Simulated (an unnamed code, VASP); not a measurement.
## Cross-check of TiNi between VASP and the unnamed code

Wanted: the spread between two codes on one cell, functional and k mesh. The cell comes out of the VASP series on this material, whose earlier steps may have relaxed, scaled or displaced it; both programs get it as it stands.

Calculated with the unnamed code; plane waves, with VASP 6.6.1 beside it; relaxation of cell and atoms at PBEsol with D3(BJ).

## (1) Starting point

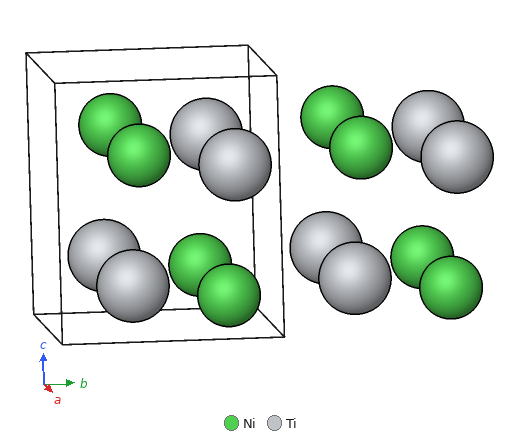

Start, viewed slightly off an axis; nickel green, titanium light grey. 2×2×1 cells are drawn.

Structure file:

```xyz
4
Lattice="2.8263 0.0000 -0.0378 0.0000 3.9622 0.0000 -0.6924 0.0000 4.5423" Properties=species:S:1:pos:R:3 pbc="T T T"
Ni    0.0156    2.9717    0.7813
Ni    2.1183    0.9906    3.7232
Ti    1.4898    0.9906    1.2807
Ti    0.6441    2.9717    3.2239
```

## (2) VASP: relaxation of cell and atoms, PBEsol with D3(BJ)

The relaxed volume is the usual yardstick between codes: its relative difference is about their pressure difference at one cell divided by the bulk modulus.

Lines of VASP's logs that name or quote its potential files are left out.

INCAR reads:

```
SYSTEM = TiNi
PREC = Accurate
ENCUT = 450
EDIFF = 1E-06
NELM = 100
ISMEAR = 1
SIGMA = 0.15
LREAL = .FALSE.
ALGO = Normal
GGA = PS
IVDW = 12
NBANDS = 33
ISPIN = 2
MAGMOM = 1 1 1 1
LASPH = .TRUE.
LMAXMIX = 4
LORBIT = 11
LWAVE = .FALSE.
LCHARG = .FALSE.
KPAR = 8
IBRION = 2
NSW = 50
ISIF = 3
EDIFFG = -0.006
```

POSCAR reads:

```
TiNi
1.0
    2.8262689358      0.0000000000     -0.0377521092
    0.0000000000      3.9622292655      0.0000000000
   -0.6923666458      0.0000000000      4.5423080742
Ni Ti
2 2
Direct
    0.0477741109      0.7500000000      0.1724129195
    0.9522258891      0.2500000000      0.8275870805
    0.5974290154      0.2500000000      0.2869139714
    0.4025709846      0.7500000000      0.7130860286
```

KPOINTS reads:

```
Automatic mesh
0
Gamma
12 10 8
0 0 0
```

PAW data sets: Ni and Ti_sv (PBE family, release 64).

On the command line:

```bash
$ mpirun -np 8 vasp_std
```

Numbers of over 12 decimals in the logs are rounded to 6 here.

The log of the run:

```text
[banner, memory and clock lines left out]
running    8 mpi-ranks, on    1 nodes
 distrk:  each k-point on    1 cores,    8 groups
 distr:  one band on    1 cores,    1 groups

 POSCAR found type information on POSCAR NiTi
 POSCAR found :  2 types and       4 ions
|                                                                             |
|           W    W    AA    RRRRR   N    N  II  N    N   GGGG   !!!           |
|           W    W   A  A   R    R  NN   N  II  NN   N  G    G  !!!           |
|           W    W  A    A  R    R  N N  N  II  N N  N  G       !!!           |
|           W WW W  AAAAAA  RRRRR   N  N N  II  N  N N  G  GGG   !            |
|           WW  WW  A    A  R   R   N   NN  II  N   NN  G    G                |
|           W    W  A    A  R    R  N    N  II  N    N   GGGG   !!!           |
|                                                                             |
|     For optimal performance we recommend to set                             |
|       NCORE = 2 up to number-of-cores-per-socket                            |
|     NCORE specifies how many cores store one orbital (NPAR=cpu/NCORE).      |
|     This setting can greatly improve the performance of VASP for DFT.       |
|     The default, NCORE=1 might be grossly inefficient on modern             |
|     multi-core architectures or massively parallel machines. Do your        |
|     Unfortunately you need to use the default for GW and RPA                |
|     calculations (for HF NCORE is supported but not extensively tested      |
|     yet).                                                                   |
|                                                                             |

|                                                                             |
|               ----> ADVICE to this user running VASP <----                  |
|                                                                             |
|     You enforced a specific xc type in the INCAR file but a different       |
|     [... a line on the potential file left out ...]
|     I HOPE YOU KNOW WHAT YOU ARE DOING!                                     |
|                                                                             |

 LDA part: xc-table for (Slater+PW92), standard interpolation
 POSCAR, INCAR and KPOINTS ok, starting setup
 FFT: planning ... GRIDC
 FFT: planning ... GRID_SOFT
 FFT: planning ... GRID
 WAVECAR not read
 entering main loop
       N       E                     dE             d eps       ncg     rms          rms(c)
DAV:   1     0.416394465073E+03    0.41639E+03   -0.18967E+04 39952   0.165E+03
DAV:   2     0.132859508085E+02   -0.40311E+03   -0.38789E+03 40066   0.427E+02
DAV:   3    -0.313545000949E+02   -0.44640E+02   -0.43165E+02 60890   0.138E+02
DAV:   4    -0.349195683674E+02   -0.35651E+01   -0.35215E+01 53576   0.326E+01
DAV:   5    -0.350693183208E+02   -0.14975E+00   -0.14972E+00 51428   0.601E+00    0.242E+01
DAV:   6    -0.334241526794E+02    0.16452E+01   -0.37911E+01 45142   0.750E+01    0.160E+01
DAV:   7    -0.327991621890E+02    0.62499E+00   -0.25727E+01 55299   0.584E+01    0.195E+01
DAV:   8    -0.305806939068E+02    0.22185E+01   -0.78327E+00 53103   0.361E+01    0.321E+00
DAV:   9    -0.305297859580E+02    0.50908E-01   -0.52591E-01 55859   0.800E+00    0.184E+00
DAV:  10    -0.305374722422E+02   -0.76863E-02   -0.83394E-02 46917   0.192E+00    0.139E+00
DAV:  11    -0.305356248469E+02    0.18474E-02   -0.21346E-02 56729   0.168E+00    0.397E-01
DAV:  12    -0.305348632042E+02    0.76164E-03   -0.19972E-03 46277   0.415E-01    0.252E-01
DAV:  13    -0.305343018955E+02    0.56131E-03   -0.11157E-03 51203   0.298E-01    0.938E-02
DAV:  14    -0.305341772816E+02    0.12461E-03   -0.21856E-04 56013   0.139E-01    0.249E-02
DAV:  15    -0.305341769732E+02    0.30840E-06   -0.24452E-05 41719   0.389E-02    0.110E-02
DAV:  16    -0.305341766935E+02    0.27969E-06   -0.94802E-07 26113   0.994E-03
   1 F= -.32795150E+02 E0= -.32796292E+02  d E =-.327951E+02  mag=     0.0001
[... from here on, the cycles between the ionic steps are left out ...]
   2 F= -.32794989E+02 E0= -.32796106E+02  d E =0.160986E-03  mag=     0.0000
   3 F= -.32795173E+02 E0= -.32796309E+02  d E =-.238848E-04  mag=    -0.0000
   4 F= -.32795218E+02 E0= -.32796342E+02  d E =-.445300E-04  mag=    -0.0000
   5 F= -.32795225E+02 E0= -.32796339E+02  d E =-.513057E-04  mag=    -0.0000
   6 F= -.32795218E+02 E0= -.32796344E+02  d E =0.713878E-05  mag=    -0.0000
   7 F= -.32795225E+02 E0= -.32796347E+02  d E =-.420995E-06  mag=    -0.0000
   8 F= -.32795226E+02 E0= -.32796343E+02  d E =-.169341E-05  mag=    -0.0000
 curvature:  -0.04 expect dE=-0.402E-05 dE for cont linesearch -0.291E-05
 ZBRENT: interpolating
 opt :   0.0931  next Energy=   -32.795226 (dE=-0.137E-05)
 bond charge predicted
       N       E                     dE             d eps       ncg     rms          rms(c)
DAV:   1    -0.305327197951E+02    0.32094E-03   -0.25211E-04 42964   0.192E-01    0.376E-02
DAV:   2    -0.305327618513E+02   -0.42056E-04   -0.29163E-04 45765   0.214E-01    0.782E-02
DAV:   3    -0.305327053264E+02    0.56525E-04   -0.16585E-04 53989   0.173E-01    0.112E-02
DAV:   4    -0.305327048880E+02    0.43832E-06   -0.60122E-06 44901   0.174E-02
   9 F= -.32795226E+02 E0= -.32796340E+02  d E =-.918166E-06  mag=     0.0000
 curvature:  -0.02 expect dE=-0.323E-06 dE for cont linesearch -0.143E-06
 trial: gam= 0.00000 g(F)=  0.231E-05 g(S)=  0.154E-04 ort =-0.155E-04 (trialstep = 0.827E+00)
 search vector abs. value=  0.177E-04
 reached required accuracy - stopping structural energy minimisation
```

OUTCAR, selected parts (step 2):

```text
ion  position               nearest neighbor table
   1  0.048  0.750  0.172-   3 2.46   3 2.46   4 2.48   3 2.52   3 2.52   4 2.52   2 2.52   2 2.52
                             4 2.55
   2  0.952  0.250  0.828-   4 2.46   4 2.46   3 2.48   4 2.52   4 2.52   3 2.52   1 2.52   1 2.52
                             3 2.55
   3  0.597  0.250  0.287-   1 2.46   1 2.46   2 2.48   1 2.52   1 2.52   2 2.52   2 2.55   4 2.90
                             4 2.90
   4  0.403  0.750  0.713-   2 2.46   2 2.46   1 2.48   2 2.52   2 2.52   1 2.52   1 2.55   3 2.90
                             3 2.90

  LATTYP: Found a simple monoclinic cell.
 ALAT       =     2.8265210629
 B/A-ratio  =     1.4018042595
 C/A-ratio  =     1.6255928703
 COS(beta)  =    -0.1638761686

 Subroutine GETGRP returns: Found  4 space group operations
 (whereof  2 operations were pure point group operations)

The static configuration has the point symmetry S_2 .
 The point group associated with its full space group is C_2h.

 Found    300 irreducible k-points:

   k-points           NKPTS =    300   k-points in BZ     NKDIM =    300   number of bands    NBANDS=     33

   dimension x,y,z NGX =    20 NGY =   28 NGZ =   32
   dimension x,y,z NGXF=    40 NGYF=   56 NGZF=   64

   ENCUT  =  450.0 eV  33.07 Ry    5.75 a.u.   4.89  6.85  7.95*2*pi/ulx,y,z

   NELECT =      44.0000    total number of electrons

 k-points in reciprocal lattice and weights: Automatic mesh
   0.00000000  0.00000000  0.00000000       0.001
   0.08333333  0.00000000  0.00000000       0.002
   0.16666667  0.00000000  0.00000000       0.002
   0.25000000  0.00000000 -0.00000000       0.002
   0.33333333  0.00000000  0.00000000       0.002
   0.41666667  0.00000000 -0.00000000       0.002
   0.50000000  0.00000000 -0.00000000       0.001
   0.00000000  0.10000000  0.00000000       0.002
   0.08333333  0.10000000  0.00000000       0.004
[...]
0.41666667  0.50000000  0.50000000       0.002
   0.50000000  0.50000000  0.50000000       0.001

 Edisp (eV)   -2.26218

 average (electrostatic) potential at core
       1 -81.5437       2 -81.5437       3 -70.6537       4 -70.6537

 E-fermi :  10.0238

 spin component 1
 k-point     1 :       0.0000    0.0000    0.0000
  band No.  band energies     occupation
    ...
     17       7.8908      1.00000
     18       8.2184      1.00000
     19       8.3095      1.00000
     20       8.3834      1.00000
     21       9.5278      1.00002
     22      10.1794     -0.02860
     23      10.4074     -0.00089
     24      10.4094     -0.00084
     25      11.5613     -0.00000
     26      12.2178     -0.00000
    ...

 k-point     2 :       0.0833    0.0000    0.0000
  band No.  band energies     occupation
    ...
     17       7.8623      1.00000
     18       8.1645      1.00000
     19       8.2904      1.00000
     20       8.4105      1.00000
     21       9.4510      1.00000
     22      10.2102     -0.03541
     23      10.3632     -0.00312
     24      10.5072     -0.00003
     25      11.0268     -0.00000
     26      12.1138     -0.00000
    ...

 k-point     3 :       0.1667    0.0000    0.0000
  band No.  band energies     occupation
    ...
     18       8.0527      1.00000
     19       8.2275      1.00000
     20       8.5105      1.00000
     21       9.2777      1.00000
     22       9.9461      0.87959
     23      10.2851     -0.01675
     24      10.6156     -0.00000
     25      10.8374     -0.00000
     26      11.9130     -0.00000
     27      12.0246     -0.00000
    ...

 k-point     4 :       0.2500    0.0000   -0.0000
  band No.  band energies     occupation
    ...
     18       8.0060      1.00000
     19       8.1170      1.00000
     20       8.6872      1.00000
     21       9.1144      1.00000
     22       9.2761      1.00000
     23      10.3563     -0.00373
     24      10.5587     -0.00000
     25      11.3923     -0.00000
     26      11.7188     -0.00000
     27      11.7194     -0.00000
    ...

 k-point     5 :       0.3333    0.0000    0.0000
  band No.  band energies     occupation
    ...
     18       7.9799      1.00000
     19       8.1300      1.00000
     20       8.7544      1.00000
     21       8.8520      1.00000
     22       9.0656      1.00000
     23      10.2959     -0.01389
     24      10.5187     -0.00002
     25      11.4923     -0.00000
     26      11.5482     -0.00000
     27      12.0737     -0.00000
    ...

 k-point     6 :       0.4167    0.0000   -0.0000
  band No.  band energies     occupation
    ...
     18       7.8646      1.00000
     19       8.4430      1.00000
     20       8.4524      1.00000
     21       8.8331      1.00000
     22       9.2551      1.00000
     23      10.0328      0.44900
     24      10.4751     -0.00009
     25      11.2143     -0.00000
     26      11.4956     -0.00000
     27      12.0498     -0.00000
    ...

 Edisp (eV)   -2.26252

  Total      -0.01670    -0.02186    -0.02054     0.00000     0.00000     0.00691
  in kB      -0.52732    -0.69047    -0.64888     0.00000     0.00000     0.21818
  external pressure =       -0.62 kB  Pullay stress =        0.00 kB

  energy-cutoff  :      450.00
  volume of cell :       50.73
      direct lattice vectors                 reciprocal lattice vectors
     2.825444392  0.000000000 -0.040363470     0.354703603  0.000000000  0.054388440
     0.000000000  3.962007295  0.000000000     0.000000000  0.252397314  0.000000000
    -0.696372207  0.000000000  4.541511599     0.003152490  0.000000000  0.220674391

 POSITION                                       TOTAL-FORCE (eV/Angst)
 -----------------------------------------------------------------------------------
      0.01466      2.97151      0.78222         0.002911      0.000000      0.001269
      2.11441      0.99050      3.71893        -0.002911      0.000000     -0.001269
      1.48715      0.99050      1.27764        -0.000141     -0.000000     -0.003716
      0.64192      2.97151      3.22351         0.000141      0.000000      0.003716
 -----------------------------------------------------------------------------------
    total drift:                               -0.000000      0.000000      0.000000

  FREE ENERGIE OF THE ION-ELECTRON SYSTEM (eV)
  ---------------------------------------------------
  free  energy   TOTEN  =       -32.7952256900 eV

  energy  without entropy=      -32.7985696818  energy(sigma->0) =      -32.79634035

 reached required accuracy - stopping structural energy minimisation

 total charge
# of ion       s       p       d       tot
------------------------------------------
    1        0.622   0.579   8.335   9.535
    2        0.622   0.579   8.335   9.535
    3        2.252   6.183   1.920  10.355
    4        2.252   6.183   1.920  10.355
--------------------------------------------------
tot          5.748  13.522  20.509  39.780

 magnetization (x)
# of ion       s       p       d       tot
------------------------------------------
    1        0.000   0.000   0.000   0.000
    2        0.000   0.000   0.000   0.000
    3        0.000  -0.000  -0.000   0.000
    4        0.000  -0.000  -0.000   0.000
--------------------------------------------------
tot          0.000   0.000   0.000   0.000

[... 1 further part left out ...]
```

(Part 1 of 2 ends here.)

[Lines on the potential files, build, host, timing and source positions are cut from VASP's logs without a mark.]

[Logs are printed without paths, hosts, clocks, repeated set-up lines and the standing remarks that a program may print on its own settings, such as how far it seeks lower states.]

[Hosts, paths, dates, database ids (printed as entryN), source tags and the programs' standing remarks are cut or masked in the printed files.]
